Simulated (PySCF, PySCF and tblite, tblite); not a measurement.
**C₆H₁₂O₂: conformers and averaged spectra**

Aim: find the conformers of C₆H₁₂O₂ (`COC(=O)C(C)(C)C`), weigh them, and average their properties.

Programs: PySCF 2.14.0 with density-fitted response routines of our own, and tblite 0.8.0. All values are computed, except where a source is named. Atoms count from 0 throughout.

## (1) The molecule as given

20 atoms, charge 0, multiplicity 1; geometry from: MMFF94s geometry.

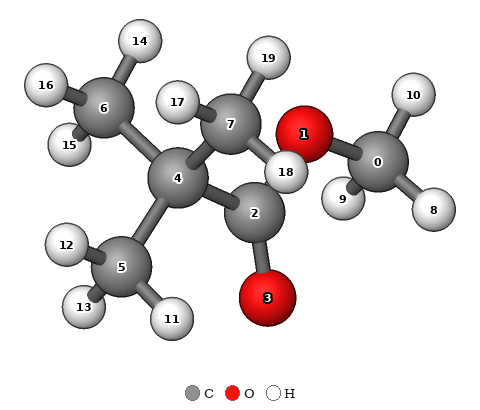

The starting geometry (carbon grey, oxygen red, hydrogen white), atoms numbered.

## (2) GFN2-xTB relaxation, conformer 1

Job settings and geometry (Å):

```
{"job": {"xc": "GFN2-xTB", "basis": "xTB", "kind": "relax"}, "charge": 0, "multiplicity": 1}
C      2.847000    -0.661000     0.604200
O      1.669000    -0.043500     0.037500
C      0.507400    -0.566200     0.513700
O      0.417100    -1.459900     1.322800
C     -0.699900     0.140700    -0.126100
C     -2.007900    -0.462900     0.408200
C     -0.652000    -0.053900    -1.657900
C     -0.652800     1.641500     0.216300
H      2.870700    -0.515300     1.690500
H      2.866100    -1.724400     0.359300
H      3.713300    -0.175700     0.166800
H     -2.074000    -0.350500     1.500600
H     -2.886100     0.023000    -0.021300
H     -2.061600    -1.535200     0.188400
H      0.234300     0.414100    -2.093300
H     -0.628400    -1.121100    -1.898700
H     -1.528600     0.389300    -2.135900
H     -1.537600     2.153900    -0.185300
H     -0.637200     1.792600     1.303200
H      0.236200     2.125200    -0.196100
```

Command:

```bash
$ OMP_NUM_THREADS=1 python ens_run.py task.json out
```

One launch serves the whole session.

Standard output:

```text
step      E/eV     max force
  0    -737.81609    1.404
  1    -737.86001    0.600
  2    -737.87153    0.527
  3    -737.87656    0.267
  4    -737.88030    0.202
  5    -737.88715    0.204
  6    -737.88902    0.138
  7    -737.89014    0.076
  8    -737.89058    0.066
  9    -737.89118    0.075
 10    -737.89177    0.085
 11    -737.89234    0.065
 12    -737.89270    0.039
 13    -737.89270    0.039
 14    -737.89283    0.037
 15    -737.89317    0.056
 16    -737.89328    0.055
 17    -737.89340    0.045
 18    -737.89360    0.026
 19    -737.89370    0.031
 20    -737.89393    0.033
 21    -737.89408    0.026
 22    -737.89423    0.024
 23    -737.89433    0.026
 24    -737.89444    0.024
 25    -737.89452    0.022
 26    -737.89459    0.021
 27    -737.89465    0.018
 28    -737.89470    0.015
 29    -737.89474    0.018
 30    -737.89478    0.021
 31    -737.89482    0.021
 32    -737.89487    0.018
 33    -737.89493    0.020
 34    -737.89500    0.017
 35    -737.89506    0.018
 36    -737.89512    0.021
 37    -737.89518    0.021
 38    -737.89524    0.015
 39    -737.89530    0.016
 40    -737.89534    0.016
 41    -737.89538    0.017
 42    -737.89540    0.012
 43    -737.89542    0.008
 44    -737.89543    0.007
 45    -737.89544    0.008
 46    -737.89545    0.006
 47    -737.89545    0.003
```

Gain 0.079 eV; displacement 0.04 Å root mean square.

## (3) Shieldings, conformer 1: KT3/pcSseg-1 in chloroform

Job settings and geometry (Å):

```
{"job": {"xc": "KT3", "basis": "pcSseg-1", "solvent": "chloroform", "kind": "nmr", "pop": true}, "charge": 0, "multiplicity": 1}
C      2.819851    -0.642088     0.588737
O      1.640574    -0.058449     0.056342
C      0.481392    -0.558320     0.507484
O      0.422648    -1.448126     1.314168
C     -0.715296     0.140478    -0.128574
C     -2.001972    -0.471973     0.422248
C     -0.639686    -0.053465    -1.646752
C     -0.645054     1.632234     0.214888
H      2.850024    -0.515069     1.672891
H      2.851277    -1.709556     0.360882
H      3.653928    -0.126237     0.119812
H     -2.044848    -0.355611     1.502090
H     -2.867380     0.015114    -0.020189
H     -2.041875    -1.534716     0.197746
H      0.279566     0.373400    -2.039266
H     -0.668293    -1.111694    -1.897815
H     -1.485538     0.437098    -2.123237
H     -1.490270     2.152664    -0.229976
H     -0.678898     1.777513     1.292596
H      0.274701     2.067481    -0.167113
```

Standard output:

```text
coarse grid: 16128 points
cycle   1  E = -391.7918214433  dE =  8.329e-01  |g| = 1.077e+00  |ddm| = 3.799e+00
cycle   2  E = -391.1411115870  dE =  6.507e-01  |g| = 2.063e+00  |ddm| = 2.504e+00
cycle   3  E = -391.9805262121  dE = -8.394e-01  |g| = 4.583e-01  |ddm| = 1.952e+00
cycle   4  E = -392.0228898547  dE = -4.236e-02  |g| = 1.315e-01  |ddm| = 4.234e-01
cycle   5  E = -392.0252760518  dE = -2.386e-03  |g| = 5.977e-02  |ddm| = 1.037e-01
cycle   6  E = -392.0260356830  dE = -7.596e-04  |g| = 1.135e-02  |ddm| = 5.252e-02
cycle   7  E = -392.0260618665  dE = -2.618e-05  |g| = 4.129e-03  |ddm| = 1.321e-02
cycle   8  E = -392.0260657913  dE = -3.925e-06  |g| = 7.825e-04  |ddm| = 4.290e-03
final grid: 154128 points
cycle   9  E = -392.0962624243  dE = -2.581e-04  |g| = 1.912e-02  |ddm| = 6.306e-02
cycle  10  E = -392.0961128972  dE =  1.495e-04  |g| = 3.454e-02  |ddm| = 3.943e-02
cycle  11  E = -392.0963203933  dE = -2.075e-04  |g| = 4.579e-03  |ddm| = 2.581e-02
cycle  12  E = -392.0963244874  dE = -4.094e-06  |g| = 1.469e-03  |ddm| = 4.185e-03
cycle  13  E = -392.0963248463  dE = -3.589e-07  |g| = 4.704e-04  |ddm| = 1.167e-03
cycle  14  E = -392.0963248931  dE = -4.677e-08  |g| = 9.456e-05  |ddm| = 4.969e-04
cycle  15  E = -392.0963248951  dE = -2.002e-09  |g| = 2.789e-05  |ddm| = 1.000e-04
cycle  16  E = -392.0963248953  dE = -1.847e-10  |g| = 4.247e-06  |ddm| = 2.906e-05
converged SCF energy = -392.0963248953

GIAO shielding tensors (ppm)
atom      isotropic    diamagn.    paramagn.     s11        s22        s33       span
  0 C      131.674     242.735    -111.061    101.322    116.359    177.343     76.021
  1 O      144.232     403.795    -259.563    -33.218    229.018    236.897    270.115
  2 C       10.417     255.797    -245.380    -74.430     38.467     67.214    141.644
  3 O      -55.752     405.292    -461.044   -302.729   -178.245    313.718    616.448
  4 C      142.081     248.417    -106.336    132.244    134.490    159.511     27.267
  5 C      157.897     247.032     -89.135    145.106    146.820    181.764     36.658
  6 C      155.683     247.972     -92.290    136.876    145.943    184.228     47.352
  7 C      155.686     247.963     -92.277    136.864    145.938    184.255     47.391
  8 H       27.817      28.727      -0.910     23.960     25.491     34.001     10.041
  9 H       27.811      28.730      -0.919     23.960     25.487     33.987     10.027
 10 H       27.890      28.181      -0.291     24.188     26.241     33.242      9.054
 11 H       30.352      31.543      -1.191     27.125     27.925     36.006      8.882
 12 H       30.968      30.856       0.112     27.436     29.030     36.439      9.003
 13 H       30.356      31.544      -1.187     27.134     27.924     36.012      8.879
 14 H       30.129      32.217      -2.088     26.024     29.304     35.058      9.034
 15 H       30.524      31.725      -1.201     27.263     28.063     36.246      8.983
 16 H       30.663      31.367      -0.704     27.291     28.457     36.241      8.950
 17 H       30.662      31.365      -0.703     27.293     28.454     36.239      8.946
 18 H       30.524      31.721      -1.197     27.259     28.064     36.247      8.988
 19 H       30.130      32.213      -2.083     26.022     29.306     35.061      9.039
```

It took 36 s on 1 thread of Arm Neoverse V1, shared host; peak memory 0.89 GiB.

Key values: HOMO -6.38 eV, LUMO -0.66 eV; dipole 2.14 D.

The fields below are evaluated on a grid from the run's orbitals.

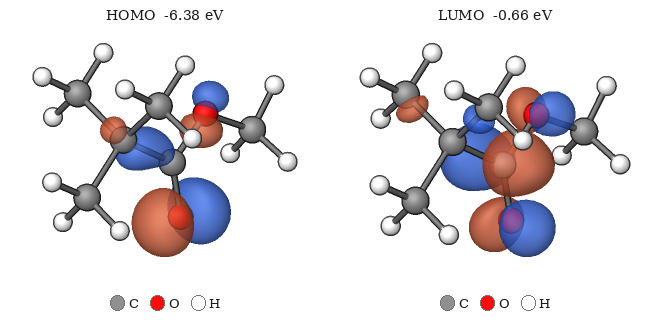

KT3/pcSseg-1 orbitals near the gap, drawn at the value that encloses 70 % of each; the two colours are the two signs.

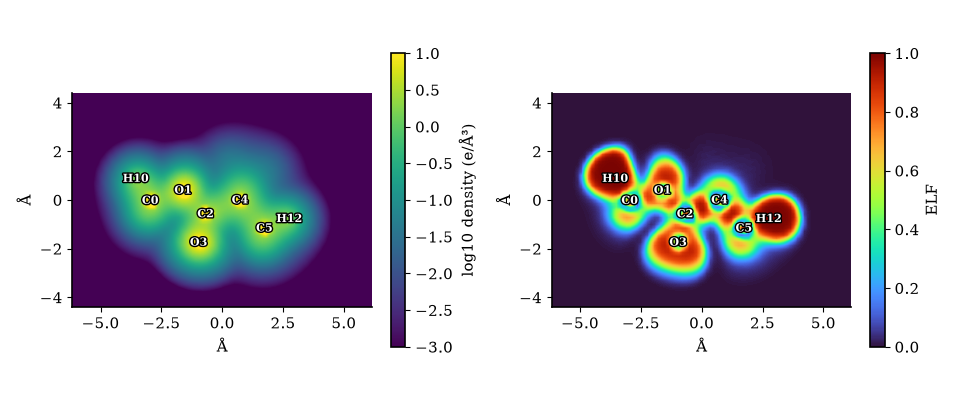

Density (left) and ELF (right) in a plane through or near 8 of the atoms.

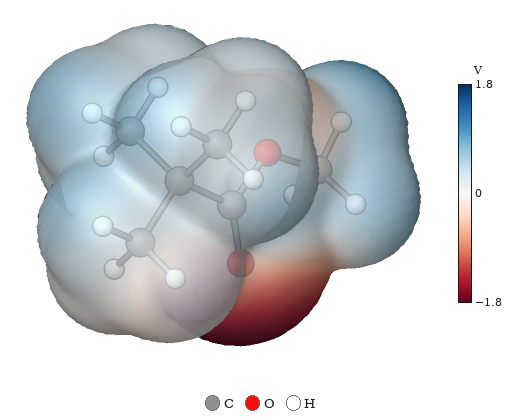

Electrostatic potential on the surface of density 0.002 e/bohr³; red is low, blue high. It runs from -1.80 V near O3 to 0.95 V near H10.

## (4) Single-point energy, conformer 1: PBE0/def2-SVP in chloroform

The job, as its differences from that of step 3:

```diff
@@ -1,2 +1,2 @@
-{"job": {"xc": "KT3", "basis": "pcSseg-1", "solvent": "chloroform", "kind": "nmr", "pop": true}, "charge": 0, "multiplicity": 1}
+{"job": {"xc": "PBE0", "basis": "def2-SVP", "solvent": "chloroform", "kind": "sp"}, "charge": 0, "multiplicity": 1}
 C      2.819851    -0.642088     0.588737
```

Standard output:

```text
coarse grid: 16128 points
cycle   1  E = -385.3854792080  dE =  9.424e-01  |g| = 8.710e-01  |ddm| = 4.422e+00
cycle   2  E = -385.1485414823  dE =  2.369e-01  |g| = 1.429e+00  |ddm| = 2.159e+00
cycle   3  E = -385.5274738829  dE = -3.789e-01  |g| = 2.183e-01  |ddm| = 1.503e+00
cycle   4  E = -385.5367619049  dE = -9.288e-03  |g| = 6.479e-02  |ddm| = 2.445e-01
cycle   5  E = -385.5374391484  dE = -6.772e-04  |g| = 2.133e-02  |ddm| = 5.684e-02
cycle   6  E = -385.5375369340  dE = -9.779e-05  |g| = 4.041e-03  |ddm| = 2.222e-02
cycle   7  E = -385.5375403783  dE = -3.444e-06  |g| = 1.152e-03  |ddm| = 4.781e-03
final grid: 154128 points
cycle   8  E = -385.6062209021  dE = -3.173e-05  |g| = 1.369e-02  |ddm| = 3.705e-02
cycle   9  E = -385.6061787071  dE =  4.219e-05  |g| = 2.010e-02  |ddm| = 3.181e-02
cycle  10  E = -385.6062606756  dE = -8.197e-05  |g| = 2.386e-03  |ddm| = 1.946e-02
cycle  11  E = -385.6062617895  dE = -1.114e-06  |g| = 4.028e-04  |ddm| = 2.097e-03
cycle  12  E = -385.6062618163  dE = -2.681e-08  |g| = 1.569e-04  |ddm| = 4.404e-04
cycle  13  E = -385.6062618212  dE = -4.811e-09  |g| = 2.336e-05  |ddm| = 1.503e-04
cycle  14  E = -385.6062618213  dE = -1.234e-10  |g| = 6.456e-06  |ddm| = 3.268e-05
converged SCF energy = -385.6062618213
```

Run time: 13 s. Hardware: 1 thread of Arm Neoverse V1, shared host; peak memory 0.78 GiB.

This run: HOMO -7.77 eV, LUMO 0.54 eV; dipole 2.11 D.

## (5) Couplings, conformer 1: B3LYP/6-31G*+pcJ-1

The job, as its differences from that of step 4:

```diff
@@ -1,2 +1,2 @@
-{"job": {"xc": "PBE0", "basis": "def2-SVP", "solvent": "chloroform", "kind": "sp"}, "charge": 0, "multiplicity": 1}
+{"job": {"xc": "B3LYP", "basis": {"default": "6-31G*", "H": "pcJ-1"}, "nuclei": ["H", "F", "P", "Si", "B"], "kind": "j"}, "charge": 0, "multiplicity": 1}
 C      2.819851    -0.642088     0.588737
```

Standard output:

```text
coarse grid: 16128 points
cycle   1  E = -386.2140491112  dE =  9.751e-01  |g| = 9.791e-01  |ddm| = 3.708e+00
cycle   2  E = -385.8200073445  dE =  3.940e-01  |g| = 1.734e+00  |ddm| = 2.014e+00
cycle   3  E = -386.3862791365  dE = -5.663e-01  |g| = 3.341e-01  |ddm| = 1.460e+00
cycle   4  E = -386.4086117658  dE = -2.233e-02  |g| = 8.811e-02  |ddm| = 3.201e-01
cycle   5  E = -386.4097893703  dE = -1.178e-03  |g| = 3.392e-02  |ddm| = 7.218e-02
cycle   6  E = -386.4100398514  dE = -2.505e-04  |g| = 5.952e-03  |ddm| = 3.090e-02
cycle   7  E = -386.4100473218  dE = -7.470e-06  |g| = 1.835e-03  |ddm| = 6.584e-03
final grid: 154128 points
cycle   8  E = -386.3447801753  dE = -4.916e-05  |g| = 9.237e-03  |ddm| = 2.631e-02
cycle   9  E = -386.3447579186  dE =  2.226e-05  |g| = 1.359e-02  |ddm| = 1.961e-02
cycle  10  E = -386.3448001601  dE = -4.224e-05  |g| = 2.709e-03  |ddm| = 1.263e-02
cycle  11  E = -386.3448015463  dE = -1.386e-06  |g| = 3.924e-04  |ddm| = 2.030e-03
cycle  12  E = -386.3448015678  dE = -2.153e-08  |g| = 2.128e-04  |ddm| = 4.466e-04
cycle  13  E = -386.3448015765  dE = -8.645e-09  |g| = 3.801e-05  |ddm| = 1.696e-04
cycle  14  E = -386.3448015767  dE = -2.877e-10  |g| = 1.024e-05  |ddm| = 3.924e-05
converged SCF energy = -386.3448015767

Indirect spin-spin couplings (Hz)
  i      j    bonds     total        FC       PSO       DSO        SD
  8 H    9 H    2    -12.970   -12.506     1.794    -2.258         -
  8 H   10 H    2    -10.880   -10.244     2.001    -2.637         -
  8 H   12 H    6     -0.363    -0.055     0.710    -1.017         -
  8 H   13 H    6     -0.255    -0.000     0.554    -0.809         -
  8 H   14 H    6     -0.264     0.052     0.709    -1.025         -
  8 H   15 H    6     -0.348    -0.024     0.716    -1.040         -
  8 H   16 H    6     -0.163     0.208     0.867    -1.238         -
  8 H   17 H    6     -0.162     0.144     0.698    -1.004         -
  9 H   10 H    2    -10.890   -10.253     2.000    -2.637         -
  9 H   11 H    6     -0.255    -0.000     0.552    -0.807         -
  9 H   12 H    6     -0.363    -0.055     0.710    -1.017         -
  9 H   16 H    6     -0.163     0.143     0.699    -1.005         -
  9 H   17 H    6     -0.165     0.206     0.867    -1.238         -
  9 H   18 H    6     -0.348    -0.024     0.715    -1.038         -
  9 H   19 H    6     -0.264     0.052     0.710    -1.026         -
 10 H   11 H    6     -0.316     0.006     0.698    -1.020         -
 10 H   12 H    6     -0.217     0.101     0.749    -1.068         -
 10 H   13 H    6     -0.315     0.006     0.697    -1.018         -
 10 H   15 H    6     -0.219    -0.006     0.461    -0.675         -
 10 H   16 H    6     -0.275     0.008     0.668    -0.952         -
 10 H   17 H    6     -0.276     0.008     0.668    -0.952         -
 10 H   18 H    6     -0.220    -0.006     0.464    -0.678         -
 11 H   12 H    2    -13.130   -12.720     1.921    -2.331         -
 11 H   13 H    2    -14.685   -14.361     1.795    -2.120         -
 11 H   14 H    4      3.416     3.937     1.306    -1.827         -
 11 H   15 H    4     -0.383     0.053     1.030    -1.467         -
 11 H   16 H    4     -0.256     0.187     1.051    -1.494         -
 11 H   17 H    4     -0.374    -0.248     0.285    -0.411         -
 11 H   18 H    4      0.354    -0.119    -1.107     1.580         -
 11 H   19 H    4     -0.354     0.081     1.005    -1.439         -
 12 H   13 H    2    -13.136   -12.727     1.921    -2.330         -
 12 H   14 H    4     -0.353     0.080     1.034    -1.467         -
 12 H   15 H    4     -0.356    -0.229     0.298    -0.426         -
 12 H   16 H    4      0.317    -0.114    -0.998     1.429         -
 12 H   17 H    4      0.317    -0.114    -0.998     1.429         -
 12 H   18 H    4     -0.355    -0.229     0.295    -0.421         -
 12 H   19 H    4     -0.349     0.085     1.034    -1.468         -
 13 H   14 H    4     -0.349     0.086     1.005    -1.440         -
 13 H   15 H    4      0.354    -0.120    -1.108     1.582         -
 13 H   16 H    4     -0.372    -0.247     0.281    -0.406         -
 13 H   17 H    4     -0.260     0.183     1.051    -1.494         -
 13 H   18 H    4     -0.381     0.055     1.031    -1.468         -
 13 H   19 H    4      3.414     3.936     1.306    -1.827         -
 14 H   15 H    2    -13.550   -13.187     1.806    -2.169         -
 14 H   16 H    2    -13.547   -13.153     1.864    -2.258         -
 14 H   17 H    4     -0.382    -0.276     0.266    -0.371         -
 14 H   18 H    4     -0.396     0.043     1.033    -1.472         -
 14 H   19 H    4      0.383    -0.138    -1.187     1.708         -
 15 H   16 H    2    -13.827   -13.427     1.889    -2.289         -
 15 H   17 H    4     -0.517    -0.075     1.051    -1.493         -
 15 H   18 H    4      3.134     3.652     1.322    -1.841         -
 15 H   19 H    4     -0.401     0.038     1.032    -1.471         -
 16 H   17 H    4      0.278    -0.155    -0.997     1.430         -
 16 H   18 H    4     -0.518    -0.076     1.050    -1.492         -
 16 H   19 H    4     -0.383    -0.276     0.268    -0.376         -
 17 H   18 H    2    -13.828   -13.428     1.889    -2.289         -
 17 H   19 H    2    -13.558   -13.164     1.864    -2.258         -
 18 H   19 H    2    -13.540   -13.177     1.807    -2.170         -
```

Wall time 48 s (1 thread of Arm Neoverse V1, shared host); peak memory 1 GiB.

Key values: HOMO -7.24 eV, LUMO 0.44 eV; dipole 1.76 D.

## (6) Boltzmann average: properties at KT3/pcSseg-1 in chloroform

Job settings and geometry (Å):

```
{"job": {"study": "conf", "smiles": "COC(=O)C(C)(C)C", "search": {"seed": 2389, "n_embed": 90, "ff_keep": 18, "window": 3.0, "nmax": 6, "temps": [180, 230, 298.15, 330, 400], "t_ref": 298.15, "order": 0.002}, "level": {"nmr": {"xc": "KT3", "basis": "pcSseg-1", "solvent": "chloroform"}, "sp": {"xc": "PBE0", "basis": "def2-SVP", "solvent": "chloroform"}, "j": {"xc": "B3LYP", "basis": {"default": "6-31G*", "H": "pcJ-1"}, "nuclei": ["H", "F", "P", "Si", "B"]}}, "kind": "conf"}, "charge": 0, "multiplicity": 1}
C      2.819851    -0.642088     0.588737
O      1.640574    -0.058449     0.056342
C      0.481392    -0.558320     0.507484
O      0.422648    -1.448126     1.314168
C     -0.715296     0.140478    -0.128574
C     -2.001972    -0.471973     0.422248
C     -0.639686    -0.053465    -1.646752
C     -0.645054     1.632234     0.214888
H      2.850024    -0.515069     1.672891
H      2.851277    -1.709556     0.360882
H      3.653928    -0.126237     0.119812
H     -2.044848    -0.355611     1.502090
H     -2.867380     0.015114    -0.020189
H     -2.041875    -1.534716     0.197746
H      0.279566     0.373400    -2.039266
H     -0.668293    -1.111694    -1.897815
H     -1.485538     0.437098    -2.123237
H     -1.490270     2.152664    -0.229976
H     -0.678898     1.777513     1.292596
H      0.274701     2.067481    -0.167113
```

Standard output:

```text
conformer  sym    E(xTB)   E(DFT)   G(298.15 K)  weight  dipole/D
    1     Cs      0.000    0.000    0.000   1.0000    2.106

mean shielding (ppm) by class
class atoms           180 K      230 K   298.15 K      330 K      400 K
  0 C  0            131.674    131.674    131.674    131.674    131.674
  1 O  1            144.232    144.232    144.232    144.232    144.232
  2 C  2             10.417     10.417     10.417     10.417     10.417
  3 O  3            -55.752    -55.752    -55.752    -55.752    -55.752
  4 C  4            142.082    142.082    142.082    142.082    142.082
  5 C  5,6,7        156.422    156.422    156.422    156.422    156.422
  6 H  8,9,10        27.839     27.839     27.839     27.839     27.839
  7 H  11,12,13      30.479     30.479     30.479     30.479     30.479
```

The search (ETKDG and KDG, MMFF94s, GFN2-xTB) embedded 90 structures, kept 1 distinct ones after the force field and 1 after xTB; 1 was carried on (window 3.0 kcal/mol at the search's own energies). Energies: PBE0/def2-SVP in chloroform with D3(BJ).

Conformer by conformer (298 K):

```
no.  group  mirror pair  ΔE xTB  ΔE DFT    ΔG  weight (%)  μ (D)  C0–O1–C2–O3 (°)  O1–C2–C4–C5 (°)     A, B, C (GHz)
  1     Cs           no    0.00    0.00  0.00       100.0   2.11                0              180  3.18, 1.52, 1.34
```

Energies in kcal/mol. ΔG holds xTB vibrations and rotation, symmetry numbers and mirror pairs.

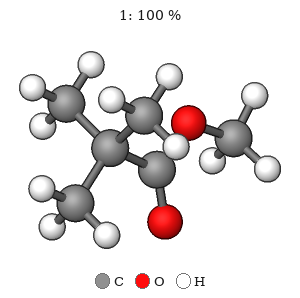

The one conformer.

Shifts against references run at the same level (13C TMS 185.3, 1H TMS 31.75 ppm of shielding), by class of atoms, at 298 K:

```csv
atoms,environment,average,measured
C2,ester carbonyl carbon,174.9,–
C0,methyl carbon bonded to O,53.6,–
C4,quaternary sp3 carbon α to a carbonyl,43.2,38.7
"C5, C6, C7",methyl carbon,28.9,27.3
"H8, H9, H10",hydrogen on a methyl carbon bonded to O,3.91,–
"H11, H12, H13 and 6 more",hydrogen on a methyl carbon,1.27,1.20
O3,ester carbonyl oxygen,-55.8 (σ),–
O1,ester alkoxy oxygen,144.2 (σ),–
```

Measured: solution, not stated per compound (mostly CDCl3 or CCl4); Pretsch, Buehlmann, Badertscher, Structure Determination of Organic Compounds, 4th ed. (2009).

Couplings (Hz, B3LYP/6-31G*+pcJ-1; one pair named for each class), from conformers that hold 100 % of the weight:

| pair | bonds | average |
| --- | --- | --- |
| H11–H12 | 2 | -13.6 |
| H8–H9 | 2 | -11.6 |

(Part 1 of 2 ends here.)
